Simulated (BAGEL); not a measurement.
**NClO (nitrosyl chloride): HF/3-21G (density fitting with cc-pvqz-jkfit)**

What is the energy change on altering one bond length of NClO (nitrosyl chloride) at HF/3-21G (density fitting with cc-pvqz-jkfit)? 

Program for the calculation: BAGEL 1.2.2.

7 further runs of the same task are left out: 3 that didn't finish, 4 set aside as unsound or not needed.

**The experiment to reproduce.**

NIST CCCBDB quotes, for the gas: dipole moment 1.9 D.

The results are compared with them further down.

### Step 1. The system as given

NClO: 3 atoms, total charge 0, spin state singlet. SMILES: `O=NCl`. The shape is that of a PBE0-D4/def2-TZVP optimisation.

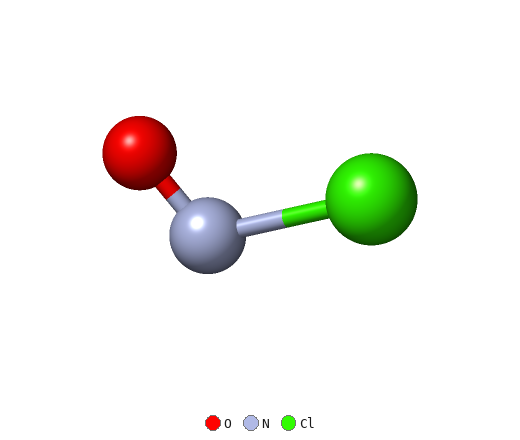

The structure, seen from a chosen angle (oxygen red, nitrogen light blue, chlorine green).

### Step 2. The energy at HF/3-21G (density fitting with cc-pvqz-jkfit)

input.json reads:

```json
{ "bagel": [

{
  "title": "molecule",
  "basis": "3-21g",
  "df_basis": "cc-pvqz-jkfit",
  "angstrom": true,
  "geometry": [
    { "atom": "O", "xyz": [    1.000080,   -0.338330,    0.513880 ] },
    { "atom": "N", "xyz": [    0.052050,   -0.599550,   -0.035840 ] },
    { "atom": "Cl", "xyz": [   -1.052130,    0.937900,   -0.478040 ] }
  ]
},
{
  "title": "hf"
},
{
  "title": "print",
  "file": "orbitals.molden",
  "orbitals": true
}

]}
```

Launch:

```sh
$ BAGEL_NUM_THREADS=1 BAGEL input.json > input.out
```

Log:

```text
* using 1 threads per process

  ===============================================================
  ===============================================================

  *** Geometry ***

  { "atom" : "O", "xyz" : [      1.889877,     -0.639351,      0.971092 ] },
  { "atom" : "N", "xyz" : [      0.098360,     -1.132985,     -0.067728 ] },
  { "atom" : "Cl", "xyz" : [     -1.988238,      1.772374,     -0.903365 ] },

  Number of auxiliary basis functions:      360

  Since a DF basis is specified, we compute 2- and 3-index integrals:
    o Being stored without compression. Storage requirement is 0.003 GB

  Number of basis functions:       31
  Number of electrons      :       32

    * METHOD: MOLECULE                             0.07

  *** RHF ***

  === Nuclear Repulsion ===
    86.2494624624

      * DIIS with orbital gradients will be used.

  === RHF iteration (3-21g) ===
      0       -585.66062944          0.02787545           0.01
      1       -585.70659539          0.02386415           0.01
      2       -585.74769603          0.00276697           0.01
      3       -585.74962190          0.00163552           0.01
      4       -585.75059060          0.00084674           0.01
      5       -585.75097703          0.00019439           0.01
      6       -585.75098729          0.00006436           0.01
      7       -585.75098824          0.00003404           0.01
      8       -585.75098849          0.00000832           0.01
      9       -585.75098851          0.00000219           0.01
     10       -585.75098851          0.00000120           0.01
     11       -585.75098851          0.00000043           0.01
     12       -585.75098851          0.00000018           0.01
     13       -585.75098851          0.00000007           0.01
     14       -585.75098851          0.00000004           0.01
     15       -585.75098851          0.00000002           0.01
     16       -585.75098851          0.00000001           0.01
    * SCF iteration converged.

    * Permanent dipole moment:
           (   -0.471955,     0.576436,    -0.197687) a.u.

    * METHOD: HF                                   0.21

    * METHOD: PRINT                                0.00

  ===============================================================
```

Run time: 0.42 s. Hardware: 1 thread of Arm Neoverse V1, shared host.

### Step 3. The distorted shape

input.json reads:

```json
{ "bagel" : [

{
  "title" : "molecule",
  "basis" : "3-21g",
  "df_basis" : "cc-pvqz-jkfit",
  "angstrom" : "true",
  "geometry" : [
    { "atom" : "O", "xyz" : [    2.325071,   -2.183235,    1.044510 ] },
    { "atom" : "N", "xyz" : [    1.377041,   -2.444455,    0.494790 ] },
    { "atom" : "Cl", "xyz" : [   -1.052130,    0.937900,   -0.478040 ] }
  ]
},
{ "title" : "hf" },
{ "title" : "print", "file" : "orbitals.molden", "orbitals" : "true" }

]}
```

Launch:

```sh
$ BAGEL_NUM_THREADS=1 BAGEL input.json > input.out
```

Log:

```text
* using 1 threads per process

  ===============================================================
  ===============================================================

  *** Geometry ***

  { "atom" : "O", "xyz" : [      4.393747,     -4.125716,      1.973838 ] },
  { "atom" : "N", "xyz" : [      2.602230,     -4.619350,      0.935018 ] },
  { "atom" : "Cl", "xyz" : [     -1.988238,      1.772374,     -0.903365 ] },

  Number of auxiliary basis functions:      360

  Since a DF basis is specified, we compute 2- and 3-index integrals:
    o Being stored without compression. Storage requirement is 0.003 GB

  Number of basis functions:       31
  Number of electrons      :       32

    * METHOD: MOLECULE                             0.07

  *** RHF ***

  === Nuclear Repulsion ===
    55.8866607589

      * DIIS with orbital gradients will be used.

  === RHF iteration (3-21g) ===
      0       -585.50106790          0.02474467           0.01
      1       -581.27569561          0.07993804           0.01
      2       -585.55276368          0.01857737           0.01
      3       -585.57386135          0.01106880           0.01
      4       -585.58929804          0.00520309           0.01
      5       -585.61032544          0.00313007           0.01
      6       -585.61530117          0.00296184           0.01
      7       -585.61636217          0.00366395           0.01
      8       -585.61635349          0.00375857           0.01
      9       -585.61651497          0.00359981           0.01
     10       -585.61565950          0.00204126           0.01
     11       -585.61797771          0.00095165           0.01
     12       -585.61885614          0.00073153           0.01
     13       -585.61894306          0.00007783           0.01
     14       -585.61894543          0.00007101           0.01
     15       -585.61894706          0.00002031           0.01
     16       -585.61894759          0.00001821           0.01
     17       -585.61894801          0.00001668           0.01
     18       -585.61894880          0.00001538           0.01
     19       -585.61895160          0.00001123           0.01
     20       -585.61895200          0.00001057           0.01
     21       -585.61895247          0.00000635           0.01
     22       -585.61895254          0.00000409           0.01
     23       -585.61895255          0.00000242           0.01
     24       -585.61895255          0.00000089           0.01
     25       -585.61895255          0.00000032           0.01
     26       -585.61895255          0.00000023           0.01
     27       -585.61895255          0.00000003           0.01
     28       -585.61895255          0.00000002           0.01
     29       -585.61895255          0.00000002           0.01
     30       -585.61895255          0.00000002           0.01
     31       -585.61895255          0.00000001           0.01
    * SCF iteration converged.

    * Permanent dipole moment:
           (   -3.089767,     3.797494,    -1.291659) a.u.

    * METHOD: HF                                   0.35

    * METHOD: PRINT                                0.00

  ===============================================================
```

Run time: 0.56 s. Hardware: 1 thread of Arm Neoverse V1, shared host.

### Step 4. Summary of results

Level: HF/3-21G (density fitting with cc-pvqz-jkfit).

| quantity | value |
| --- | --- |
| first shape: total energy | -585.75099 Eh |
| first shape: dipole moment | 1.96 D |
| first shape: HOMO energy | -11.65 eV |
| first shape: LUMO energy | 1.12 eV |
| first shape: HOMO–LUMO gap | 12.78 eV |
| distorted shape: total energy | -585.61895 Eh |
| distorted shape: dipole moment | 12.87 D |
| distorted shape: HOMO energy | -7.84 eV |
| distorted shape: LUMO energy | -4.25 eV |
| distorted shape: HOMO–LUMO gap | 3.58 eV |
| energy change with the N2–Cl3 bond stretched from 1.944 to 4.276 Å | 3.593 eV |

**Reading.** One bond (distorted shape) is far stretched, which a spin-restricted single reference describes badly; a broken-symmetry solution may lie lower. With the N2–Cl3 bond stretched from 1.944 to 4.276 Å the energy rises by 3.59 eV (83 kcal/mol). The first shape isn't relaxed at this level, so the change isn't measured from a minimum. A restricted reference can't describe the breaking bond well at this length. The measured dipole moment is 1.90 D (NIST CCCBDB); the computed value is 0.06 D (3 %) too high.
